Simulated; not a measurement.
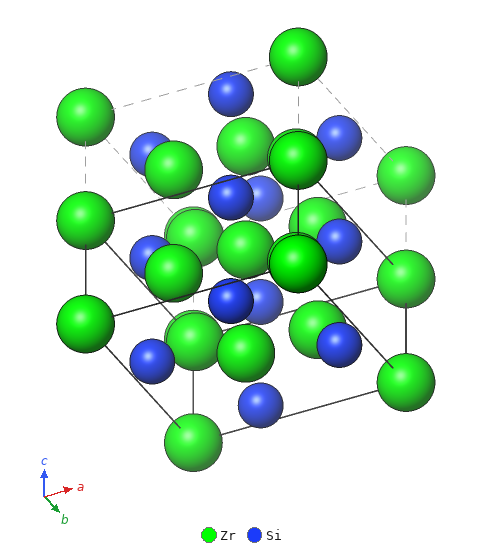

Spheres-only drawing of the structure, looking from a general direction. The structure is repeated 1×1×2 times; solid lines mark one conventional unit cell.

The structure is one of Zr$_{3}$Si$_{2}$. The structure has P4/mbm (No. 127) symmetry and a primitive tetragonal lattice. Content of the cell: 6 Zr, 4 Si (Z = 2).

The model was built from a structure listed in the Materials Project. Earlier steps of the study, as a rule a relaxation of our own, may have changed the cell and positions, so they can lie some per cent off the listed ones. It was set up as input for a calculation with the program.

Timing: the PBE single point behind this was stopped at its time limit after 2.7 min of wall time on 2 threads of AMD EPYC (Zen 3). Shared host; development build.
